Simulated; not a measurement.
## BaO (Fm-3m): relaxation for a chemical potential

Aim: the relaxed structure and energy per atom of BaO (Fm-3m), a reference for formation energies.

Program: an electronic-structure code. Level of theory: plane-wave PAW DFT, PBEsol; relaxation of a reference phase for chemical potentials; PAW set soft_1. Results are calculated unless marked as measured.

## 1. The structure

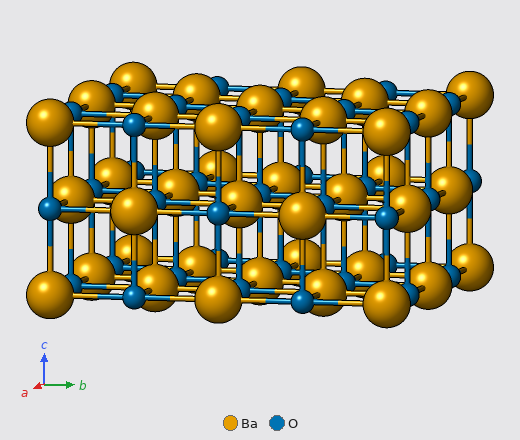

The starting structure, seen slightly off an axis (barium orange, oxygen blue). 2×2×1 cells are drawn. This picture shows the conventional cell, with its axes. Some periodic images of atoms are drawn too.

## 2. Reference phase

Lattice and positions are set free, within the symmetry that the program keeps.

Contents of pbesol/input.yaml:

```yaml
crystal:
  lattice:
    - [0.0, 2.7903917, 2.7903917]
    - [2.7903917, 0.0, 2.7903917]
    - [2.7903917, 2.7903917, 0.0]
  atoms:
    - { symbol: Ba, position: [0.0, 0.0, 0.0] }
    - { symbol: O, position: [0.5, 0.5, 0.5] }
basis:
  ecutwfc: 420
  xc_grid: 2
hamiltonian:
  xc: pbesol
  pseudopotentials: { kind: paw, paw: { folder: soft_1 }, xc_functional: pbe }
kpoints:
  mp_grid: { grid: [8, 8, 8] }
scf:
  occupations: { method: fermi_dirac, width: 0.01 }
  max_iter: 150
output:
  forces: true
  stress: true
relax:
  f_tol: 0.01
  max_steps: 60
  cell: {}
checkpoint:
  write: "../pbesol.run"
  compress: false
  write_wavefunctions: false
  write_every: 100000
```

The run is started by

```console
> dft run input.yaml --threads 4 --pin off --max-ram 15073MiB --backend cpu --events-out ev --progress --plain --runs-dir out
```

Numbers of over 12 decimals in the logs are rounded to 6 here.

The program printed:

```text
[... repeated set-up lines and file paths are left out, and long positions are rounded to six places ...]
Engine: dft, aarch64-unknown-linux-gnu
Pseudopotentials: kind: paw
Pseudopotential: Ba, paw, valence charge 10, recommended cutoff 420 eV (normal), soft_1/Ba.paw
Pseudopotential: O, paw, valence charge 6, recommended cutoff 420 eV (normal), soft_1/O.paw
Functional definition: PBEsol
  exchange = pbesol_x
  correlation = pbesol_c
Crystal: 2 atoms, lattice volume = 43.454 Å³
Basis set: ecut = 420 eV, 869 PW (Γ), exchange–correlation on 54×54×54 points (8 copies of the dense FFT grid, shifted against one another)
Bands: 12, of which v1, the nominal top of the filled ones, is band 8 counted from 1 (7 counted from 0)
Symmetry: 48 space group operations
Space group: Fm-3m (ITA 225), of the structure as read, at distance tolerance 3.5e-5 Å
k-points: 29 of 512
Non-local potential: Ba, projectors of the file, l = 0: 3, l = 1: 2, l = 2: 2, l = 3: 2
Non-local potential: O, projectors of the file, l = 0: 2, l = 1: 2, l = 2: 1
PAW form: soft (Blöchl's): semilocal exchange-correlation on the pseudo side does not see the compensation charge
PAW frozen core: Ba, regenerated for the run's functional, and the local potential with it (the file was generated under x = pbe(κ = 0.804, μ = 0.219515), c = pbe(β = 0.066725))
PAW frozen core: O, regenerated for the run's functional, and the local potential with it (the file was generated under x = pbe(κ = 0.804, μ = 0.219515), c = pbe(β = 0.066725))
PAW one-centre angular grid: Ba, 194 points (default); XC on 64 Gauss nodes
PAW one-centre angular grid: O, 110 points (default); XC on 64 Gauss nodes
Initial density: superposition of atomic densities (chi_scale 0.1, normalization cell, long waves kept (reshape's long-wave potential 0.00 eV rms))
Initial wavefunctions: pseudopotential atomic-orbital guess
Functional: x = pbesol(κ = 0.804, μ = 0.123457), c = pbesol(β = 0.046)
SCF iter   1: F=—  HF=-6427.042245 eV  |F-HF|=—  |Δ(HF+E_count)|=         —  Δρ=1.12e-1  dr2=4.88e0  ethr=3.10e-3  ⟨swp⟩=8.4  Hψ=2852  notcnv=0
preconditioner: auto → none  [insulator: Δε(μ)=0.628 eV  Ē_g=12.631 eV  σ=0.010 eV  W_gap=1.00  n_scr=14 (ndim 8)  ℏωp=21.1 eV  f_vac=0.000  D(μ)=0.00/eV (n_scr^D=0)  ε∞_Penn≈3.8]
SCF iter   2: F=—  HF=-6426.188939 eV  |F-HF|=—  |Δ(HF+E_count)|=   8.53e-1  Δρ=1.81e-2  dr2=1.10e-1  ethr=3.10e-3  ⟨swp⟩=3.0  Hψ=967  notcnv=0
SCF iter   3: F=—  HF=-6426.207924 eV  |F-HF|=—  |Δ(HF+E_count)|=   1.90e-2  Δρ=5.00e-3  dr2=1.06e-2  ethr=6.90e-4  ⟨swp⟩=2.0  Hψ=542  notcnv=0
SCF iter   4: F=—  HF=-6426.216123 eV  |F-HF|=—  |Δ(HF+E_count)|=   8.20e-3  Δρ=7.17e-4  dr2=3.85e-4  ethr=6.62e-5  ⟨swp⟩=3.1  Hψ=647  notcnv=0
SCF iter   5: F=—  HF=-6426.216181 eV  |F-HF|=—  |Δ(HF+E_count)|=   5.82e-5  Δρ=2.15e-4  dr2=3.50e-5  ethr=2.41e-6  ⟨swp⟩=2.7  Hψ=589  notcnv=0
SCF iter   6: F=—  HF=-6426.216179 eV  |F-HF|=—  |Δ(HF+E_count)|=   2.34e-6  Δρ=6.22e-5  dr2=3.00e-6  ethr=2.19e-7  ⟨swp⟩=2.0  Hψ=438  notcnv=0
SCF iter   7: F=—  HF=-6426.216178 eV  |F-HF|=—  |Δ(HF+E_count)|=   4.63e-7  Δρ=1.38e-5  dr2=1.39e-7  ethr=1.87e-8  ⟨swp⟩=2.2  Hψ=449  notcnv=0
SCF iter   8: F=-6426.216178 eV  HF=-6426.216178 eV  |F-HF|=9.64e-11  |Δ(HF+E_count)|=   2.41e-8  Δρ=7.94e-7  dr2=2.02e-10  ethr=6.25e-10  ⟨swp⟩=3.9  Hψ=1008  notcnv=0
SCF 1 converged in 8 iterations: F = -6426.216178 eV  dr2 = 2.02e-10
  greatest PAW one-centre occupation: 0.956 electrons in one spin orbital (limit 2), on the Ba atom at site 0 (counted from 0), in its partial waves of l = 0
relax step   1: F+E_penalty+E_count = -6426.21617823 eV  Δ(F+E_penalty+E_count) = +0.000e0 eV  max|allowed force component| = 1.796e-29 eV/Å  Δτ_max = 0.0000 Å  P = -3.404 GPa  Ω = 43.454 Å³  (8 SCF iters, dr2 threshold 1.00e-7 eV, accepted)
[... the SCF cycles and remarks between the steps are left out from here to the last step ...]
relax step   2: F+E_penalty+E_count = -6426.14194854 eV  Δ(F+E_penalty+E_count) = +7.423e-2 eV  max|allowed force component| = 9.105e-30 eV/Å  Δτ_max = 0.0000 Å  P = +9.617 GPa  Ω = 37.550 Å³  energy of the carried Pulay correction = +9.449e-3 eV  (6 SCF iters, dr2 threshold 2.00e-7 eV, rejected (line search))
relax step   3: F+E_penalty+E_count = -6426.24074071 eV  Δ(F+E_penalty+E_count) = -2.456e-2 eV  max|allowed force component| = 1.149e-29 eV/Å  Δτ_max = 0.0000 Å  P = -0.595 GPa  Ω = 41.739 Å³  energy of the carried Pulay correction = +2.609e-3 eV  (7 SCF iters, accepted)
relax step   4: F+E_penalty+E_count = -6426.24187206 eV  Δ(F+E_penalty+E_count) = -1.131e-3 eV  max|allowed force component| = 7.083e-30 eV/Å  Δτ_max = 0.0000 Å  P = +0.051 GPa  Ω = 41.393 Å³  energy of the carried Pulay correction = +3.149e-3 eV  (6 SCF iters, dr2 threshold 2.00e-7 eV, accepted)
relax step   5: F+E_penalty+E_count = -6426.24183584 eV  Δ(F+E_penalty+E_count) = +3.622e-5 eV  max|allowed force component| = 4.076e-29 eV/Å  Δτ_max = 0.0000 Å  P = +0.002 GPa  Ω = 41.419 Å³  energy of the carried Pulay correction = +3.108e-3 eV  (7 SCF iters, dr2 threshold 6.59e-9 eV, accepted)
relax step   6: F+E_penalty+E_count = -6426.23931201 eV  Δ(F+E_penalty+E_count) = +2.524e-3 eV  max|allowed force component| = 3.432e-29 eV/Å  Δτ_max = 0.0000 Å  P = -0.093 GPa  Ω = 41.419 Å³  stress off target by 9.30e-2 GPa  SCF on the basis re-selected at this cell (its energy is not comparable with the rows above)  (6 SCF iters)
relax step   7: F+E_penalty+E_count = -6426.23940268 eV  Δ(F+E_penalty+E_count) = -9.068e-5 eV  max|allowed force component| = 3.445e-29 eV/Å  Δτ_max = 0.0000 Å  P = -0.000 GPa  Ω = 41.370 Å³  energy of the carried Pulay correction = +7.647e-5 eV  (6 SCF iters, dr2 threshold 2.16e-8 eV, accepted)
iter 1 solved again at ethr=4.11e-6 eV; its pass at ethr=3.10e-3 eV (dr2=6.58e-4 eV) is discarded
SCF iter   1: F=—  HF=-6426.239293 eV  |F-HF|=—  |Δ(HF+E_count)|=         —  Δρ=8.72e-6  dr2=8.82e-9  ethr=4.11e-6  ⟨swp⟩=2.4  Hψ=3537  notcnv=0
eigensolver tolerance schedule: the retry pair's looser diagonalisation over-reported the residual by 74553.75 of it (diagonalisation noise at an unbounded share of the residual, at the tolerance the schedule requests for it); [...]
SCF iter   2: F=—  HF=-6426.239296 eV  |F-HF|=—  |Δ(HF+E_count)|=   2.97e-6  Δρ=5.86e-6  dr2=5.76e-9  ethr=5.51e-11  ⟨swp⟩=3.1  Hψ=796  notcnv=0
SCF iter   3: F=—  HF=-6426.239296 eV  |F-HF|=—  |Δ(HF+E_count)|=  5.63e-10  Δρ=3.38e-6  dr2=1.19e-9  ethr=3.60e-11  ⟨swp⟩=2.0  Hψ=537  notcnv=0
SCF iter   4: F=—  HF=-6426.239296 eV  |F-HF|=—  |Δ(HF+E_count)|=  6.47e-10  Δρ=4.48e-7  dr2=6.23e-11  ethr=7.41e-12  ⟨swp⟩=2.0  Hψ=580  notcnv=0
SCF iter   5: F=—  HF=-6426.239296 eV  |F-HF|=—  |Δ(HF+E_count)|=  9.09e-12  Δρ=2.95e-7  dr2=2.87e-11  ethr=1.00e-12  ⟨swp⟩=1.0  Hψ=348  notcnv=0
SCF iter   6: F=-6426.239296 eV  HF=-6426.239296 eV  |F-HF|=3.64e-12  |Δ(HF+E_count)|=  1.00e-11  Δρ=9.85e-8  dr2=2.85e-12  ethr=1.00e-12  ⟨swp⟩=5.0  Hψ=1298  notcnv=0
SCF 8 converged in 6 iterations: F = -6426.239296 eV  dr2 = 2.85e-12
relax step   8: F+E_penalty+E_count = -6426.23929598 eV  Δ(F+E_penalty+E_count) = +1.067e-4 eV  max|allowed force component| = 2.603e-29 eV/Å  Δτ_max = 0.0000 Å  P = -0.002 GPa  Ω = 41.370 Å³  stress off target by 2.06e-3 GPa  SCF on the basis re-selected at this cell (its energy is not comparable with the rows above)  (6 SCF iters)
basis re-selected at this cell: Δ(F+E_penalty+E_count) = +1.067e-4 eV, ΔP = -0.002 GPa vs the last step (what re-selecting the basis moved, of the pressure what is left beyond the Pulay correction that the steps carried, after the strain that the cell walked [...]
SCF converged after 6 iterations
Free energy (F): -6426.239296 eV
Harris-Foulkes:  -6426.239296 eV  (|F-HF|=3.64e-12)
Internal energy: -6426.239296 eV  (E = F + TS)
E sigma→0 (E₀):  -6426.239296 eV
Fermi energy:    9.715670 eV
--- Per-component energies (eV) ---
  E_band       = -11.394723
  E_kinetic    = 328.564239
  E_local      = -574.276276  (includes V_loc(G=0)·N_el)
  E_nonlocal   = 147.244495
  E_hartree    = 196.628170
  E_xc         = -268.824006
  E_vxc        = -220.978614  (∫ρ·V_xc dr)
  E_paw        = -5266.549240  (= ΣΔE_a)
  E_vpaw       = -85.205651  (= ΣTr[D̂ρ^β])
  E_aug_tail   = 0.000749  (compensation charges beyond the density's cutoff)
  E_ewald      = -989.214152
  E_core_change = 0.186725  (= ΣΔE_core)
  E_smearing   = -0.000000  (= −TS)
  E_closure    = 0.000000  (closes the sum)
  Σ components = -6426.239296   (vs F -6426.239296, Δ=0.00e0)
--- Forces (eV/Å), atoms counted from 1 ---
  atom   1  Ba    -0.00000000     0.00000000     0.00000000
  atom   2  O      0.00000000    -0.00000000     0.00000000
  max |Σ_I F_I| component: 4.89e-29 eV/Å
--- Stress (GPa, compression-positive) ---
       -0.002062      -0.000000      -0.000000
       -0.000000      -0.002062      -0.000000
       -0.000000      -0.000000      -0.002062
  P = ⅓ Tr σ = -0.0021 GPa (-0.021 kbar)
--- Relaxed structure (6 steps of the walk, 5 accepted, 2 SCFs on fresh bases) ---
  F+E_penalty+E_count = -6426.23929598 eV   max|allowed force component| = 2.603e-29 eV/Å   (the final SCF, on the basis selected at the relaxed cell)
  cell:  # Å, volume = 41.3697 Å³
    - [0, 2.745054, 2.745054]
    - [2.745054, 0, 2.745054]
    - [2.745054, 2.745054, 0]
  atoms:
    - { symbol: Ba, position: [0, 0, 0] }
    - { symbol: O, position: [0.500000, 0.500000, 0.500000] }
```

Wall time 2.5 s (4 threads of Arm Neoverse V2, shared host); peak memory 0.31 GiB.

The steps of the relaxation:

```tsv
step	energy less that of the first step (eV)	largest force component (eV/Å)	pressure (GPa)	volume (Å³)
1	0.0000	0.0000	-3.40	43.45
2	0.0742	0.0000	9.62	37.55
3	-0.0246	0.0000	-0.59	41.74
4	-0.0257	0.0000	0.05	41.39
5	-0.0257	0.0000	0.00	41.42
6	-0.0231	0.0000	-0.09	41.42
7	-0.0232	0.0000	0.00	41.37
8*	-0.0231	0.0000	0.00	41.37
```

Relaxation steps marked * repeat the geometry before them on a plane-wave basis chosen anew for their cell, so energy and pressure can jump there. The log counts 2 steps on a newly chosen plane-wave basis, not all of them marked here; energy and pressure can jump at such steps. Relaxation step 2 was tried and not accepted.

Forces are held to the 48 operations that the run works with; a distortion that breaks them can't arise in this run.

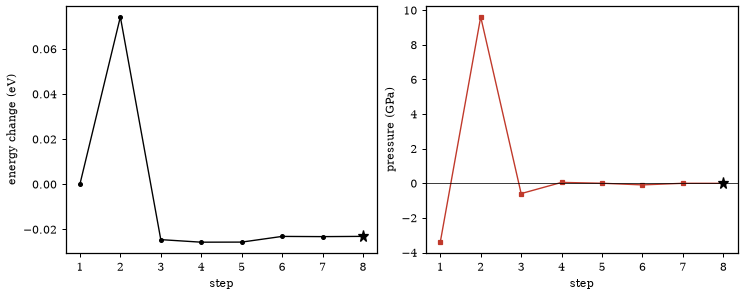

Energy and pressure along the relaxation. Stars mark steps on a basis chosen anew.

```tsv
conventional cell, symmetrised	before	after	change
a (Å)	5.581	5.490	-1.6 %
b (Å)	5.581	5.490	-1.6 %
c (Å)	5.581	5.490	-1.6 %
volume (Å³/atom)	21.73	20.68	-4.8 %
```

Final coordinates:

```xyz
2
Lattice="0.0000 2.7451 2.7451 2.7451 0.0000 2.7451 2.7451 2.7451 0.0000" Properties=species:S:1:pos:R:3 pbc="T T T"
Ba    0.0000    0.0000    0.0000
O     2.7451    2.7451    2.7451
```

This step gave:

- energy per atom on the program's zero: -3213.1196 eV

The relaxation ends with a pressure of 0.00 GPa.

## 3. Summary of results

```json
{
 "formation energy from Ba (bcc) and O (O2 molecule)": "-2.595 eV/atom",
 "volume per atom, start and end": "21.73 and 20.68 Å³",
 "cell vectors at the end, lengths": "3.882, 3.882, 3.882 Å"
}
```

What this shows: The cell shrank by 4.8 % in volume. The energy per atom is on the program's own zero and has a meaning only in differences between runs alike.

[Logs are printed without paths, hosts, clocks, repeated set-up lines and the standing remarks that a program may print on its own settings, such as how far it seeks lower states.]

[Elemental Th, Pa, Ac and Ra were run at their measured lattice, without relaxation.]

[Hosts, paths, dates, database ids (printed as entryN), source tags and the programs' standing remarks are cut or masked in the printed files.]
